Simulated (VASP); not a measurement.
# Au (Gold) with LDA: from relaxation to properties, part 3 of 5

What structure and properties does LDA give Au (Gold), and how near are they to the measured ones? Left out of this account: 1 further run (phonons: it ended without a result to show). The start is a cell from a database of measured crystal structures.

VASP 6.6.1, plane waves and PAW; the level of theory is named at each step.

Still holding for the runs below: This run has no spin polarisation. Its electron count is odd, so without a moment it is a metal by construction. The k-mesh is coarse for a metal.

So far. Step 7 (Volume scan with LDA, volume scale 0.96): The run ends at a pressure of 8.75 GPa.

The database entry behind the starting cell differs from later determinations by our own check (about 0.15 % short), so it need not match the best structure at ambient conditions.

## 8. Volume scan with LDA, volume scale 0.98

Level of this step: LDA; plane waves and PAW (Au) (VASP).

INCAR

```
SYSTEM = Au
PREC = Accurate
ENCUT = 400
EDIFF = 1E-06
NELM = 100
ISMEAR = 1
SIGMA = 0.2
LREAL = .FALSE.
ALGO = Normal
GGA = CA
NBANDS = 11
LASPH = .TRUE.
LORBIT = 11
LWAVE = .FALSE.
LCHARG = .FALSE.
KPAR = 2
ISIF = 2
```

POSCAR

```
Au
1.0
    0.0000000000      2.0159017899      2.0159017899
    2.0159017899      0.0000000000      2.0159017899
    2.0159017899      2.0159017899      0.0000000000
Au
1
Direct
    0.0000000000      0.0000000000      0.0000000000
```

KPOINTS

```
Automatic mesh
0
Gamma
8 8 8
0 0 0
```

Potentials, in the order of the species: Au (LDA family, release 64).

Run with:

```bash
> mpirun -np 2 vasp_std
```

Log:

```text
[... set-up lines as in an earlier step ...]
 entering main loop
       N       E                     dE             d eps       ncg     rms          rms(c)
DAV:   1     0.363353434106E+02    0.36335E+02   -0.48785E+03   726   0.705E+02
DAV:   2    -0.428548665765E+01   -0.40621E+02   -0.38982E+02   719   0.172E+02
DAV:   3    -0.471727488297E+01   -0.43179E+00   -0.43145E+00   722   0.170E+01
DAV:   4    -0.471865833385E+01   -0.13835E-02   -0.13834E-02   710   0.110E+00
[...]
DAV:   8    -0.439879423508E+01    0.34476E-02   -0.19659E-03   686   0.468E-01    0.239E-01
DAV:   9    -0.439879575124E+01   -0.15162E-05   -0.13377E-05   716   0.301E-02    0.158E-02
DAV:  10    -0.439879608580E+01   -0.33456E-06   -0.10298E-06   604   0.745E-03
   1 F= -.43987961E+01 E0= -.43988073E+01  d E =0.337762E-04
```

Elapsed: 1.6 s, on 2 MPI ranks of Intel Xeon 6975P-C (Granite Rapids), shared host; peak memory 0.21 GiB; 2 s of CPU time.

From OUTCAR (step 8):

```text
  Total        0.4163414      0.4163414      0.4163414     -0.0000000     -0.0000000      0.0000000
  in kB       40.7119681     40.7119681     40.7119681     -0.0000000     -0.0000000      0.0000000
  external PRESSURE =      40.7119681 kB  Pullay stress =       0.0000000 kB

 POSITION                                       TOTAL-FORCE (eV/Angst)
 -----------------------------------------------------------------------------------
      0.00000      0.00000      0.00000        -0.000000     -0.000000     -0.000000
 -----------------------------------------------------------------------------------
    total drift:                                0.000000      0.000000      0.000000

  FREE ENERGIE OF THE ION-ELECTRON SYSTEM (eV)
  ---------------------------------------------------
  free  energy   TOTEN  =        -4.3987960858 eV

  energy  without entropy=       -4.3988298620  energy(sigma->0) =       -4.39880734

[... 1 part as in an earlier step ...]

[... 2 further parts left out ...]
[key lines of the parts left out:]
E-fermi :   9.9593
```

The pressure falls from 8.75 to 4.07 GPa.

The run ends at a pressure of 4.07 GPa.

## 9. Volume scan with LDA, volume scale 1

INCAR is that of step 8.

POSCAR

```
Au
1.0
    0.0000000000      2.0295231611      2.0295231611
    2.0295231611      0.0000000000      2.0295231611
    2.0295231611      2.0295231611      0.0000000000
Au
1
Direct
    0.0000000000      0.0000000000      0.0000000000
```

KPOINTS is that of step 8.

Run with:

```bash
> mpirun -np 2 vasp_std
```

Log:

```text
[... set-up lines as in an earlier step ...]
 entering main loop
       N       E                     dE             d eps       ncg     rms          rms(c)
DAV:   1     0.365012787695E+02    0.36501E+02   -0.49007E+03   705   0.707E+02
DAV:   2    -0.425993446389E+01   -0.40761E+02   -0.38757E+02   713   0.168E+02
DAV:   3    -0.472273198622E+01   -0.46280E+00   -0.46245E+00   734   0.168E+01
DAV:   4    -0.472412250581E+01   -0.13905E-02   -0.13905E-02   710   0.110E+00
[...]
DAV:   8    -0.440320424324E+01    0.33640E-02   -0.17071E-03   692   0.438E-01    0.238E-01
DAV:   9    -0.440320515609E+01   -0.91285E-06   -0.10733E-05   719   0.267E-02    0.145E-02
DAV:  10    -0.440320554151E+01   -0.38542E-06   -0.99629E-07   596   0.749E-03
   1 F= -.44032055E+01 E0= -.44031964E+01  d E =-.273906E-04
```

Elapsed: 1.4 s, on 2 MPI ranks; peak memory 0.22 GiB.

OUTCAR, selected parts (step 9):

```text
  Total       -0.0021203     -0.0021203     -0.0021203      0.0000000      0.0000000      0.0000000
  in kB       -0.2031872     -0.2031872     -0.2031872      0.0000000      0.0000000      0.0000000
  external PRESSURE =      -0.2031872 kB  Pullay stress =       0.0000000 kB

 POSITION                                       TOTAL-FORCE (eV/Angst)
 -----------------------------------------------------------------------------------
      0.00000      0.00000      0.00000        -0.000000     -0.000000      0.000000
 -----------------------------------------------------------------------------------
    total drift:                                0.000000      0.000000      0.000000

  FREE ENERGIE OF THE ION-ELECTRON SYSTEM (eV)
  ---------------------------------------------------
  free  energy   TOTEN  =        -4.4032055415 eV

  energy  without entropy=       -4.4031781509  energy(sigma->0) =       -4.40319641

[... 2 parts as in an earlier step ...]

[... 1 further part left out ...]
[key lines of the parts left out:]
E-fermi :   9.5849
```

The pressure falls from 4.07 to -0.02 GPa.

The run ends at a pressure of -0.02 GPa.

## 10. Volume scan with LDA, volume scale 1.02

INCAR is that of step 9.

POSCAR

```
Au
1.0
    0.0000000000      2.0429641035      2.0429641035
    2.0429641035      0.0000000000      2.0429641035
    2.0429641035      2.0429641035      0.0000000000
Au
1
Direct
    0.0000000000      0.0000000000      0.0000000000
```

KPOINTS is that of step 9.

Run with:

```bash
> mpirun -np 2 vasp_std
```

Log:

```text
[... set-up lines as in an earlier step ...]
 entering main loop
       N       E                     dE             d eps       ncg     rms          rms(c)
DAV:   1     0.345147253878E+02    0.34515E+02   -0.49996E+03   734   0.718E+02
DAV:   2    -0.431847515269E+01   -0.38833E+02   -0.36316E+02   734   0.162E+02
DAV:   3    -0.471986412251E+01   -0.40139E+00   -0.40112E+00   739   0.159E+01
DAV:   4    -0.472119015558E+01   -0.13260E-02   -0.13260E-02   698   0.109E+00
DAV:   5    -0.472119966899E+01   -0.95134E-05   -0.95130E-05   737   0.859E-02    0.972E+00
DAV:   6    -0.442442512830E+01    0.29677E+00   -0.87972E-01   668   0.780E+00    0.605E+00
DAV:   7    -0.440285747728E+01    0.21568E-01   -0.64385E-02   713   0.206E+00    0.287E+00
DAV:   8    -0.439957444068E+01    0.32830E-02   -0.14899E-03   686   0.409E-01    0.234E-01
DAV:   9    -0.439957490387E+01   -0.46319E-06   -0.88143E-06   719   0.242E-02
   1 F= -.43995749E+01 E0= -.43995443E+01  d E =-.917611E-04
```

Elapsed: 1.4 s, on 2 MPI ranks; peak memory 0.21 GiB; 1.7 s of CPU time.

OUTCAR, selected parts (step 10):

```text
  Total       -0.3870717     -0.3870717     -0.3870717      0.0000000      0.0000000      0.0000000
  in kB      -36.3655161    -36.3655161    -36.3655161      0.0000000      0.0000000      0.0000000
  external PRESSURE =     -36.3655161 kB  Pullay stress =       0.0000000 kB

  FREE ENERGIE OF THE ION-ELECTRON SYSTEM (eV)
  ---------------------------------------------------
  free  energy   TOTEN  =        -4.3995749039 eV

  energy  without entropy=       -4.3994831427  energy(sigma->0) =       -4.39954432

[... 2 parts as in an earlier step ...]

[... 2 further parts left out ...]
[key lines of the parts left out:]
E-fermi :   9.2267
```

The pressure falls from -0.02 to -3.64 GPa.

The run ends at a pressure of -3.64 GPa.

## 11. Volume scan with LDA, volume scale 1.04

INCAR is that of step 10.

POSCAR

```
Au
1.0
    0.0000000000      2.0562304759      2.0562304759
    2.0562304759      0.0000000000      2.0562304759
    2.0562304759      2.0562304759      0.0000000000
Au
1
Direct
    0.0000000000      0.0000000000      0.0000000000
```

KPOINTS is that of step 10.

Run with:

```bash
> mpirun -np 2 vasp_std
```

Log:

```text
[... set-up lines as in an earlier step ...]
 entering main loop
       N       E                     dE             d eps       ncg     rms          rms(c)
DAV:   1     0.367154167237E+02    0.36715E+02   -0.48922E+03   702   0.711E+02
DAV:   2    -0.428150631983E+01   -0.40997E+02   -0.38109E+02   710   0.166E+02
DAV:   3    -0.470964314322E+01   -0.42814E+00   -0.42800E+00   759   0.167E+01
DAV:   4    -0.471083716218E+01   -0.11940E-02   -0.11940E-02   695   0.103E+00
DAV:   5    -0.471084576222E+01   -0.86000E-05   -0.86002E-05   737   0.846E-02    0.915E+00
DAV:   6    -0.441234021872E+01    0.29851E+00   -0.90896E-01   662   0.788E+00    0.574E+00
DAV:   7    -0.439210739383E+01    0.20233E-01   -0.59435E-02   716   0.197E+00    0.281E+00
DAV:   8    -0.438890539697E+01    0.32020E-02   -0.12950E-03   674   0.381E-01    0.230E-01
DAV:   9    -0.438890524086E+01    0.15611E-06   -0.81680E-06   704   0.230E-02
   1 F= -.43889052E+01 E0= -.43888621E+01  d E =-.129541E-03
```

Run time: 1.4 s. Hardware: 2 MPI ranks; peak memory 0.21 GiB.

From OUTCAR (step 11):

```text
  Total       -0.7356415     -0.7356415     -0.7356415      0.0000000     -0.0000000      0.0000000
  in kB      -67.7846633    -67.7846633    -67.7846633      0.0000000     -0.0000000      0.0000000
  external PRESSURE =     -67.7846633 kB  Pullay stress =       0.0000000 kB

 POSITION                                       TOTAL-FORCE (eV/Angst)
 -----------------------------------------------------------------------------------
      0.00000      0.00000      0.00000         0.000000      0.000000      0.000000
 -----------------------------------------------------------------------------------
    total drift:                               -0.000000      0.000000      0.000000

  FREE ENERGIE OF THE ION-ELECTRON SYSTEM (eV)
  ---------------------------------------------------
  free  energy   TOTEN  =        -4.3889052409 eV

  energy  without entropy=       -4.3887756994  energy(sigma->0) =       -4.38886206

[... 1 part as in an earlier step ...]

[... 2 further parts left out ...]
[key lines of the parts left out:]
E-fermi :   8.8837
```

The pressure falls from -3.64 to -6.78 GPa.

The run ends at a pressure of -6.78 GPa.

## 12. Volume scan with LDA, volume scale 1.06

A prediction first. A parabola through the 6 pressures of evenly scaled cells so far, P = -0.05 -193.3 t +561 t² GPa with t = ln(V/V₁) and V₁ the volume at scale 1, gives -9.40 GPa at t = +0.0583.

INCAR is that of step 11.

POSCAR

```
Au
1.0
    0.0000000000      2.0693278385      2.0693278385
    2.0693278385      0.0000000000      2.0693278385
    2.0693278385      2.0693278385      0.0000000000
Au
1
Direct
    0.0000000000      0.0000000000      0.0000000000
```

KPOINTS is that of step 11.

Run with:

```bash
> mpirun -np 2 vasp_std
```

Log:

```text
[... set-up lines as in an earlier step ...]
 entering main loop
       N       E                     dE             d eps       ncg     rms          rms(c)
DAV:   1     0.340098235427E+02    0.34010E+02   -0.47365E+03   729   0.702E+02
DAV:   2    -0.425112638149E+01   -0.38261E+02   -0.35244E+02   731   0.157E+02
DAV:   3    -0.469261132978E+01   -0.44148E+00   -0.44102E+00   743   0.168E+01
DAV:   4    -0.469402639422E+01   -0.14151E-02   -0.14150E-02   710   0.113E+00
DAV:   5    -0.469403673674E+01   -0.10343E-04   -0.10343E-04   731   0.943E-02    0.863E+00
DAV:   6    -0.439422537683E+01    0.29981E+00   -0.93660E-01   668   0.794E+00    0.547E+00
DAV:   7    -0.437528335988E+01    0.18942E-01   -0.55120E-02   707   0.188E+00    0.275E+00
DAV:   8    -0.437215936771E+01    0.31240E-02   -0.11512E-03   701   0.357E-01    0.224E-01
DAV:   9    -0.437215898409E+01    0.38363E-06   -0.72741E-06   692   0.218E-02
   1 F= -.43721590E+01 E0= -.43721151E+01  d E =-.131578E-03
```

It took 1.4 s on 2 MPI ranks; peak memory 0.21 GiB.

OUTCAR, selected parts (step 12):

```text
  Total       -1.0513730     -1.0513730     -1.0513730      0.0000000      0.0000000      0.0000000
  in kB      -95.0494312    -95.0494312    -95.0494312      0.0000000      0.0000000      0.0000000
  external PRESSURE =     -95.0494312 kB  Pullay stress =       0.0000000 kB

 POSITION                                       TOTAL-FORCE (eV/Angst)
 -----------------------------------------------------------------------------------
      0.00000      0.00000      0.00000         0.000000     -0.000000      0.000000
 -----------------------------------------------------------------------------------
    total drift:                                0.000000      0.000000      0.000000

  FREE ENERGIE OF THE ION-ELECTRON SYSTEM (eV)
  ---------------------------------------------------
  free  energy   TOTEN  =        -4.3721589841 eV

  energy  without entropy=       -4.3720274062  energy(sigma->0) =       -4.37211512

[... 1 part as in an earlier step ...]

[... 2 further parts left out ...]
[key lines of the parts left out:]
E-fermi :   8.5551
```

The pressure falls from -6.78 to -9.50 GPa. The parabola predicted -9.40 GPa, +0.10 GPa off.

## 13. The series together

Times are for 2 MPI ranks of Intel Xeon 6975P-C (Granite Rapids), shared host. Results by setting:

| no. | volume scale | energy above the lowest point (meV/atom) | pressure (GPa) | time | memory (GiB) |
| --- | --- | --- | --- | --- | --- |
| 1 | 0.94 | 41.99 | 14.08 | 1.4 s | 0.2 |
| 2 | 0.96 | 17.93 | 8.752 | 1.4 s | 0.2 |
| 3 | 0.98 | 4.39 | 4.071 | 1.6 s | 0.21 |
| 4 | 1 | 0 | -0.02032 | 1.4 s | 0.22 |
| 5 | 1.02 | 3.65 | -3.637 | 1.4 s | 0.21 |
| 6 | 1.04 | 14.33 | -6.778 | 1.4 s | 0.21 |
| 7 | 1.06 | 31.08 | -9.505 | 1.4 s | 0.21 |

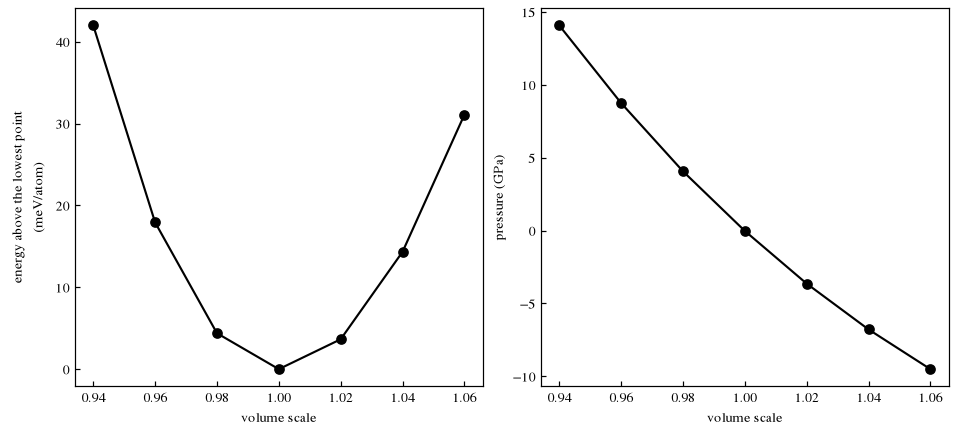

The series as plots.

## 14. Fit for LDA

This step: Birch-Murnaghan fit, LDA; plane waves and PAW (VASP 6.6.1).

No new run; the numbers come from the runs before.

Numbers from this step:

```
pressure derivative of the bulk modulus : 5.763
r.m.s. error of the fit                 : 8.57e-6 eV/atom
minimum inside the sampled range        : yes
bulk modulus                            : 191.4 GPa
equilibrium volume of the fit           : 16.73 Å³/atom
```

Table of energy above the fitted minimum by volume:

| volume (Å³/atom) | energy above the fitted minimum (eV/atom) |
| --- | --- |
| 15.716 | 0.0420 |
| 16.050 | 0.0179 |
| 16.385 | 0.00438 |
| 16.719 | -6.7e-6 |
| 17.053 | 0.00365 |
| 17.388 | 0.0143 |
| 17.722 | 0.0311 |

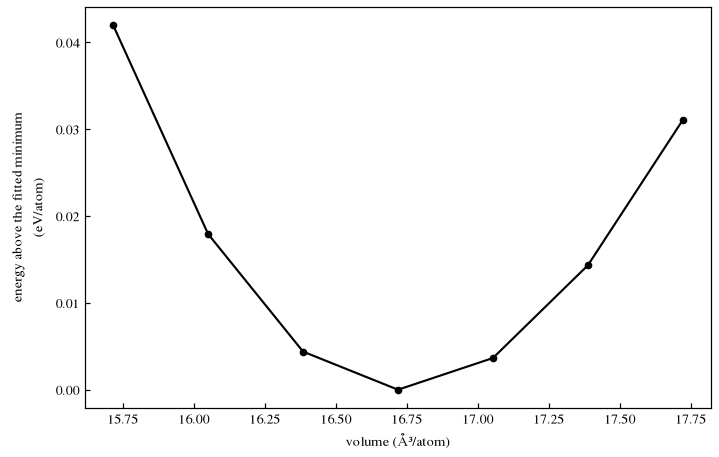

Energy above the fitted minimum, plotted against volume.

The fitted volume lies +0.04 % from the relaxed one.

(Continued in part 4 of 5.)

[Lines on the potential files, build, host, timing and source positions are cut from VASP's logs without a mark.]

[Logs are printed without paths, hosts, clocks, repeated set-up lines and the standing remarks that a program may print on its own settings, such as how far it seeks lower states.]

[Hosts, paths, dates, database ids (printed as entryN), source tags and the programs' standing remarks are cut or masked in the printed files.]

[A measured line is paired with the nearest computed mode of its activity, which favours agreement.]

[In band tables of VASP the shares of atoms and orbitals are scaled to a sum of 1 inside the atoms' spheres.]
